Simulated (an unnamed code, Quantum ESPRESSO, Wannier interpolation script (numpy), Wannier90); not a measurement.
# VRu: intrinsic Hall effects, part 2 of 3

Aim: the intrinsic anomalous Hall and Nernst conductivities of VRu, and how far they are converged.

unnamed code; PBE, plane waves, spinors with spin–orbit coupling; Wannier interpolation.

So far. Step 2 (The state with spin–orbit coupling): The largest moment ends at 0.23 μB, far under the largest typed one. Step 3 (Overlaps and projections): The run wrote the overlaps, projections and energies for the next step.

## (4) Interpolation on dense meshes

Level of this step: Wannier interpolation of PBE plane-wave DFT on spinors with spin-orbit coupling, norm-conserving fully relativistic potentials; rigid bands, intrinsic parts; majority spin along the axis (Wannier interpolation script (numpy)).

The Berry curvature peaks sharply where spin–orbit coupling splits states near the Fermi energy, so the sum is repeated on finer meshes, and a temperature smooths the occupation step.

A script picks the subspace from the projections, lowers the spread by a short descent, and takes spin and orbital operators from the orthonormalised projections. Pairs of states closer than 0.02 eV are damped in the spin and orbital sums (the key broadening serves the optics alone). Meshes are rounded to multiples of the Wannier mesh, and the results are averaged over the point group, which imposes its zeros and equalities. The tops of the windows are set anew from the energies on the Wannier mesh. Vectors are given as (σ_yz, σ_zx, σ_xy). The axis is that of the majority spin, which the programs print as a positive magnetization (up less down electrons); the magnetic moment of electrons points against their spin, so papers that count along it give the other sign.

berry.in reads:

```
seed = w
model = projections
fermi_energy = 20.96642
temperature = 100
threads = 2
electrons = 13
moments = -0.000 0.000 0.227  -0.000 0.000 0.015
meshes = 20 20 20  40 40 40  60 60 60
reduce_mesh = true
outer_window = 12.78 64.70
frozen_window = 12.78 23.97
subspace_iterations = 15
spread_steps = 150
start = atomic
broadening = 0.05
plane = -0.0 -0.5 -0.5  0 1 0  0 0 1
plane_points = 61
node_window = 0.2
node_mesh = 14
tight_binding_limit = true
bands_file = bands.tsv
path = 0 0 0  0 0.5 0  0.5 0.5 0  0 0 0  0 0 0.5  0 0.5 0.5
check_window = 1.5
```

On the command line:

```
> python berry.py berry.in
```

The log of the run:

```text
Wannier interpolation of Berry-phase quantities

 bands 87, functions 36, k-points 125 (5 5 5), neighbours 6
 states in the outer window: 64 to 70; frozen: 20 to 24
 subspace: Omega_I = 27.2415 A^2 after 15 iterations; least singular value of the projections 3.63e-02; spread descent 50 steps; share on the trial orbitals 0.9863
 total spread 44.1170 A^2
   n      centre (A)                     spread (A^2)
   1    1.4720    1.4720    1.5630     1.4972
   2    1.4720    1.4720    1.5630     1.4986
   3    1.4720    1.4720    1.5630     1.8826
   4    1.4720    1.4720    1.5630     1.8853
   5    1.4720    1.4720    1.5630     1.8236
   6    1.4720    1.4720    1.5630     1.8420
[...]
sums are averaged over 16 operations of the point group (8 with time reversal)
 Fermi level of the model for 13 electrons at 100 K: 20.9770 eV (+11 meV from the typed one)

 bands on the path within 1.5 eV of the Fermi level: miss against the run's own, r.m.s. 27.2 meV, largest 154 meV (1205 levels)
 model ready after 22 s

 anomalous Hall conductivity at the Fermi level (S/cm)
   mesh            T = 0: yz          zx          xy    |  T: yz          zx          xy       seconds   points summed
   20   20   20          0.0         0.0      -267.7  |         0.0         0.0      -222.1      11.6      8000
   40   40   40          0.0         0.0      -259.4  |         0.0         0.0      -659.2      13.8      9375
   60   60   60          0.0         0.0      -187.9  |         0.0         0.0      -358.4      35.5     24500
 mesh 20 20 20: spin Hall z:xy x:yz y:zx      92.9    -562.0    -439.8; orbital    5475.9    3949.1    3940.0; Nernst   0.000   0.000   0.938
 mesh 40 40 40: spin Hall z:xy x:yz y:zx     107.0    -278.9    -173.9; orbital    5399.3    4383.4    4151.2; Nernst   0.000   0.000  -4.361
 mesh 60 60 60: spin Hall z:xy x:yz y:zx     110.9    -217.8     -36.4; orbital    5448.1    4326.4    4104.1; Nernst   0.000   0.000   1.935
 without the off-diagonal position elements, mesh 40 40 40, at T:         0.0         0.0      -658.9
 largest part removed by the averaging on the shifted mesh 20 20 20 (noise of model and mesh): ahc 46, shc 492, ohc 498

 at the Fermi level, T = 100 K: states below 12.999, density of states 3.609 /eV a cell
 anomalous Nernst conductivity yz zx xy (A/(m K)):     0.000     0.000     1.935
 plasma energies xx yy zz (eV):    6.202    6.202    5.516
 spin moment of the model (muB):    0.000    0.000    0.299
 orbital moment about the atoms (muB):   0.0000   0.0000  -0.0016
 spin Hall conductivity ((hbar/e) S/cm); rows current, columns field
   x         0.0        0.0        0.0
             0.0        0.0     -217.8
             0.0       36.4        0.0
   y         0.0        0.0      217.8
             0.0        0.0        0.0
           -36.4        0.0        0.0
   z         0.0      110.9        0.0
          -110.9        0.0        0.0
             0.0        0.0        0.0
 orbital (atom-centred) Hall conductivity ((hbar/e) S/cm); rows current, columns field
   x         0.0        0.0        0.0
             0.0        0.0     4326.4
             0.0    -4104.1        0.0
   y         0.0        0.0    -4326.4
             0.0        0.0        0.0
          4104.1        0.0        0.0
   z         0.0     5448.1        0.0
         -5448.1        0.0        0.0
             0.0        0.0        0.0
[...]
curvature map on 61 x 61 points: largest |Omega| x y z (A^2)        0.0      490.0       79.8

 touching points of neighbouring bands within 0.2 eV: 40 found (14 s; the search isn't exhaustive)
    k (fractional)              lower band  E-EF (eV)  Chern number
   0.5000   0.1665  -0.2642       14       0.180 line or unresolved
   0.1665   0.5000  -0.2642       14       0.180 line or unresolved
  -0.2018  -0.2048   0.5000       13       0.159 line or unresolved
  -0.2843   0.0000  -0.1946       14      -0.051 line or unresolved
   0.0000  -0.2843  -0.1946       14      -0.051 line or unresolved
  -0.1665  -0.4989   0.2642       14       0.180 line or unresolved
  -0.4989  -0.1665   0.2642       14       0.180 line or unresolved
  -0.1873  -0.5000  -0.1629       13      -0.088 line or unresolved
  -0.5000  -0.1873  -0.1629       13      -0.088 line or unresolved
  -0.1435   0.2162   0.5000       13      -0.032 line or unresolved
   0.2162  -0.1435  -0.5000       13      -0.032 line or unresolved
   0.1873  -0.5000  -0.1629       13      -0.088 line or unresolved
  -0.5000   0.1873  -0.1629       13      -0.088 line or unresolved
  -0.1969  -0.4349   0.1551       13      -0.004 line or unresolved
  -0.4349  -0.1969   0.1551       13      -0.004 line or unresolved
   0.2224  -0.1245  -0.5000       15       0.069 line or unresolved
  -0.1245   0.2224   0.5000       15       0.069 line or unresolved
  -0.2023   0.0000   0.2087       14       0.164 line or unresolved
   0.0000  -0.2023   0.2087       14       0.164 line or unresolved
   0.2159  -0.1483   0.5000       13      -0.015 line or unresolved
  -0.1483   0.2159   0.5000       13      -0.015 line or unresolved
  -0.2023   0.0000  -0.2087       14       0.164 line or unresolved
   0.0000  -0.2023  -0.2087       14       0.164 line or unresolved
  -0.1969   0.4349   0.1551       13      -0.004 line or unresolved
   0.4349  -0.1969   0.1551       13      -0.004 line or unresolved
  -0.4918  -0.2122   0.0000       14       0.083 line or unresolved
  -0.2122  -0.4918   0.0000       14       0.083 line or unresolved
   0.1417   0.2164  -0.5000       13      -0.038 line or unresolved
   0.2164   0.1417  -0.5000       13      -0.038 line or unresolved
   0.1069   0.2231  -0.5000       15       0.014 line or unresolved
   0.2231   0.1069  -0.5000       15       0.014 line or unresolved
   0.0000  -0.5000  -0.2824       15       0.070 line or unresolved
  -0.5000   0.0000  -0.2824       15       0.070 line or unresolved
   0.2023   0.0000  -0.2087       14       0.164 line or unresolved
   0.0000   0.2023  -0.2087       14       0.164 line or unresolved
  -0.0603  -0.4740  -0.5000       11       0.104 line or unresolved
  -0.4740  -0.0603  -0.5000       11       0.104 line or unresolved
   0.0000   0.2843  -0.1946       14      -0.051 line or unresolved
   0.2843   0.0000  -0.1946       14      -0.051 line or unresolved
   0.2334   0.2168   0.0000       13       0.064 line or unresolved

 done after 114 s
```

The job ended after 1.9 min (2 threads of Arm Neoverse V1, shared host; peak memory 0.57 GiB).

The model follows the run's bands within 1.5 eV of the Fermi energy to 27 meV r.m.s. and 154 meV at worst, inside the 50 and 400 meV that were set as limits.

Wannier model against the run's bands. The electronic bands at the labelled points (eV, zero at the Fermi level of the self-consistent run; # counts the bands kept):

```tsv
point	#10	#11	#12	#13	#14	#15	#16	#17
Γ	-2.17	-1.74	-1.67	0.34	0.47	0.94	1.08	2.16
X	-2.11	-1.79	-1.64	-0.95	-0.94	-0.72	-0.46	-0.33
M	0.50	0.71	0.88	1.01	1.06	1.22	1.28	1.36
Γ	-2.17	-1.74	-1.67	0.34	0.47	0.94	1.08	2.16
Z	-1.97	-1.96	-1.81	-0.69	-0.67	-0.20	-0.13	0.07
R	-0.24	0.42	0.43	0.50	0.56	0.66	0.70	0.73
```

The same for DFT:

```tsv
point	#10	#11	#12	#13	#14	#15	#16	#17
Γ	-2.17	-1.74	-1.67	0.34	0.47	0.94	1.08	2.16
X	-2.11	-1.81	-1.66	-0.95	-0.94	-0.69	-0.43	-0.31
M	0.49	0.68	0.84	0.85	0.90	1.07	1.12	1.24
Γ	-2.17	-1.74	-1.67	0.34	0.47	0.94	1.08	2.16
Z	-1.97	-1.97	-1.84	-0.69	-0.68	-0.20	-0.14	0.07
R	-0.26	0.36	0.40	0.46	0.52	0.62	0.62	0.63
```

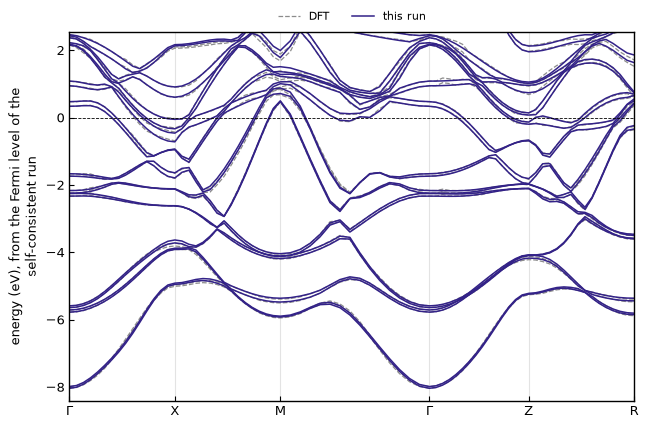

Electronic bands along the path; dashed: DFT.

On the meshes from coarse to fine the Hall conductivity along the spin axis at 100 K reads -222, -659 and -358 S/cm. The last step changes it by about 84 %, so the sum is not converged.

On the meshes from coarse to fine the spin Hall component z:xy at 100 K reads 93, 107 and 111 (hbar/e) S/cm. The last step changes it by about 4 %.

T = 100 K, mesh [60, 60, 60]. The anomalous Hall conductivity, xy by shift of the Fermi energy, zero at the neutral filling:

```tsv
shift of the Fermi energy (eV)	anomalous Hall conductivity, xy (S/cm)
-1.4	24.9
-1.2	47.0
-1.0	3.3
-0.8	3.6
-0.6	-1.40
-0.4	-2.8
-0.2	-41.7
0.0	-358
0.2	-276
0.4	-30.6
0.6	141
0.8	-478
1.0	524
1.2	182
1.4	1151
```

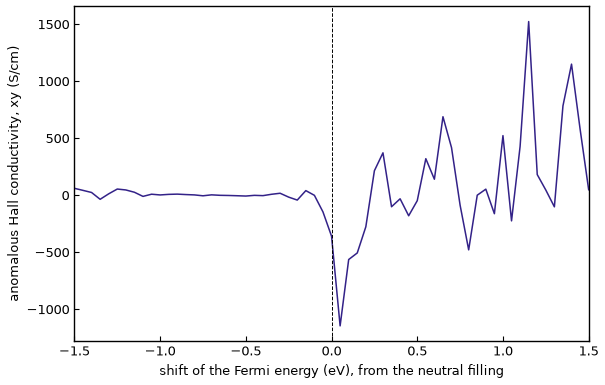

Anomalous Hall conductivity, xy against shift of the Fermi energy.

T = 100 K, mesh [60, 60, 60]. The spin Hall conductivity, z:xy by shift of the Fermi energy, zero at the neutral filling:

```tsv
shift of the Fermi energy (eV)	spin Hall conductivity, z:xy ((hbar/e) S/cm)
-1.4	41.0
-1.2	-11.1
-1.0	-38.2
-0.8	-39.5
-0.6	-42.5
-0.4	-36.3
-0.2	18.7
0.0	111
0.2	111
0.4	97.9
0.6	450
0.8	586
1.0	688
1.2	529
1.4	63.4
```

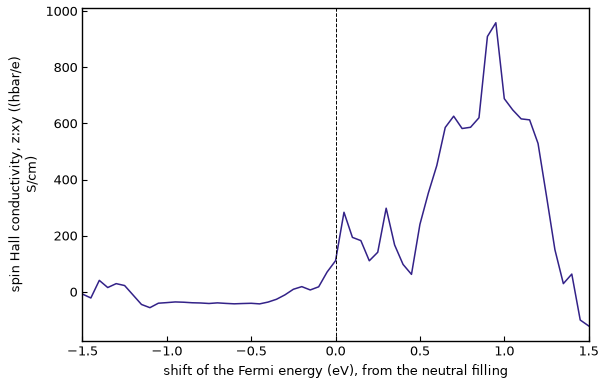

Spin Hall conductivity, z:xy, plotted against shift of the Fermi energy.

The orbital current is built from atom-centred L of all projected shells; its size, and at times its sign, hang on that choice and on the model.

T = 100 K, mesh [60, 60, 60]. Orbital Hall conductivity, z:xy against shift of the Fermi energy, zero at the neutral filling:

```tsv
shift of the Fermi energy (eV)	orbital Hall conductivity, z:xy ((hbar/e) S/cm)
-1.4	2993
-1.2	3265
-1.0	3382
-0.8	3610
-0.6	3890
-0.4	4246
-0.2	4722
0.0	5448
0.2	6303
0.4	6796
0.6	8683
0.8	9356
1.0	6252
1.2	2074
1.4	2213
```

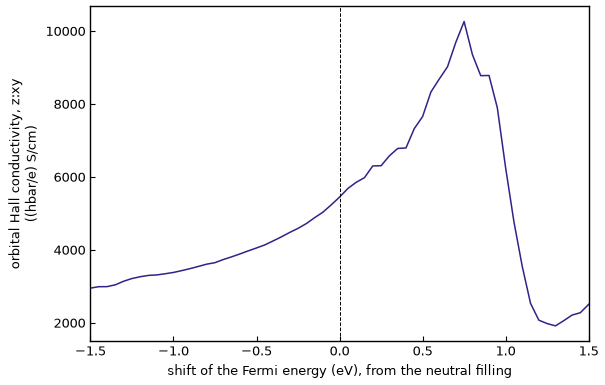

Orbital Hall conductivity, z:xy against shift of the Fermi energy.

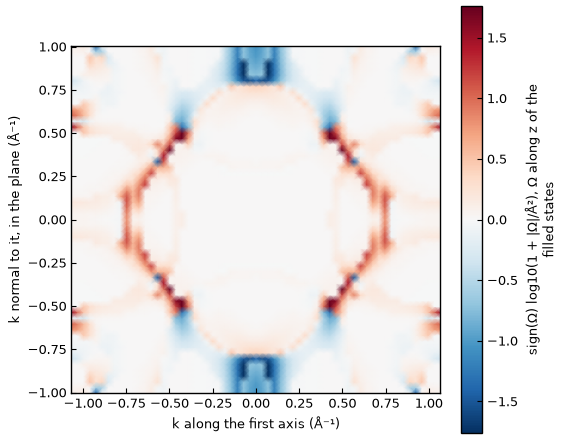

Sign(Ω) log10(1 + |Ω|/Å²), Ω along z of the filled states over k along [0.0, 1.0, 0.0] and k along [0.0, 0.0, 1.0].

Touching points found near the Fermi energy:

```tsv
k1	k2	k3	lower band of the model	E - EF (eV)	Chern number (0: line or unresolved)
0.5	0.1665	-0.2642	14	0.18	0
0.1665	0.5	-0.2642	14	0.18	0
-0.2018	-0.2048	0.5	13	0.159	0
-0.2843	0	-0.1946	14	-0.051	0
0	-0.2843	-0.1946	14	-0.051	0
-0.1665	-0.4989	0.2642	14	0.18	0
-0.4989	-0.1665	0.2642	14	0.18	0
-0.1873	-0.5	-0.1629	13	-0.088	0
-0.5	-0.1873	-0.1629	13	-0.088	0
-0.1435	0.2162	0.5	13	-0.032	0
0.2162	-0.1435	-0.5	13	-0.032	0
0.1873	-0.5	-0.1629	13	-0.088	0
-0.5	0.1873	-0.1629	13	-0.088	0
-0.1969	-0.4349	0.1551	13	-0.004	0
-0.4349	-0.1969	0.1551	13	-0.004	0
0.2224	-0.1245	-0.5	15	0.069	0
-0.1245	0.2224	0.5	15	0.069	0
-0.2023	0	0.2087	14	0.164	0
0	-0.2023	0.2087	14	0.164	0
0.2159	-0.1483	0.5	13	-0.015	0
-0.1483	0.2159	0.5	13	-0.015	0
-0.2023	0	-0.2087	14	0.164	0
0	-0.2023	-0.2087	14	0.164	0
-0.1969	0.4349	0.1551	13	-0.004	0
0.4349	-0.1969	0.1551	13	-0.004	0
-0.4918	-0.2122	0	14	0.083	0
-0.2122	-0.4918	0	14	0.083	0
0.1417	0.2164	-0.5	13	-0.038	0
0.2164	0.1417	-0.5	13	-0.038	0
0.1069	0.2231	-0.5	15	0.014	0
0.2231	0.1069	-0.5	15	0.014	0
0	-0.5	-0.2824	15	0.07	0
-0.5	0	-0.2824	15	0.07	0
0.2023	0	-0.2087	14	0.164	0
0	0.2023	-0.2087	14	0.164	0
-0.0603	-0.474	-0.5	11	0.104	0
-0.474	-0.0603	-0.5	11	0.104	0
0	0.2843	-0.1946	14	-0.051	0
0.2843	0	-0.1946	14	-0.051	0
0.2334	0.2168	0	13	0.064	0
```

Lorentzian half width 0.05 eV; sound only where both levels lie in the frozen window. Interband conductivity against photon energy:

```tsv
photon energy (eV)	Re xx = Re yy (S/cm)	Re zz (S/cm)	Re xy (S/cm)	Im xy (S/cm)
0.000	3237	2497	-91	0
0.500	3224	3128	33	26
1.000	3924	3334	-24	28
1.500	7761	6542	29	-127
2.000	10872	13643	-9	-3
2.500	11082	12937	-55	-36
3.000	12468	14387	-38	75
3.500	13367	13639	22	-58
4.000	9792	9429	-47	-17
4.500	9165	8976	6	-24
5.000	6708	7463	2	6
5.500	5459	6038	5	-8
6.000	4857	4461	118	-76
```

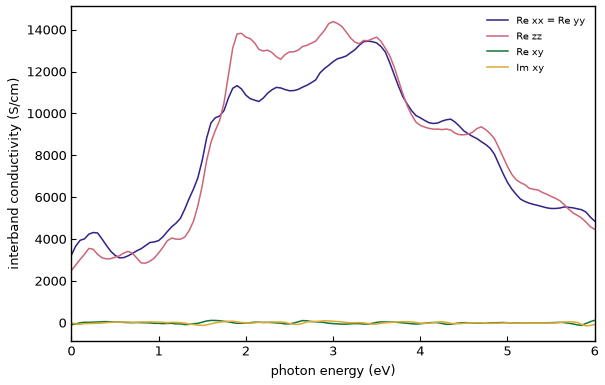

Interband conductivity against photon energy.

[end of part 2 of 3]

[Logs and program files are shortened in this print: banners, set-up blocks, solver, clock and traceback lines can be left out without a mark of their own.]

[Logs are printed without paths, hosts, clocks, repeated set-up lines and the standing remarks that a program may print on its own settings, such as how far it seeks lower states.]

[Hosts, paths, dates, database ids (printed as entryN), source tags and the programs' standing remarks are cut or masked in the printed files.]

[Where a cell is said to come from a database of computed structures, the database is the Materials Project.]

[Lattice constants of own cells that a recipe calls measured were typed without a cited source.]

[This study's Quantum ESPRESSO runs used version 7.5.]
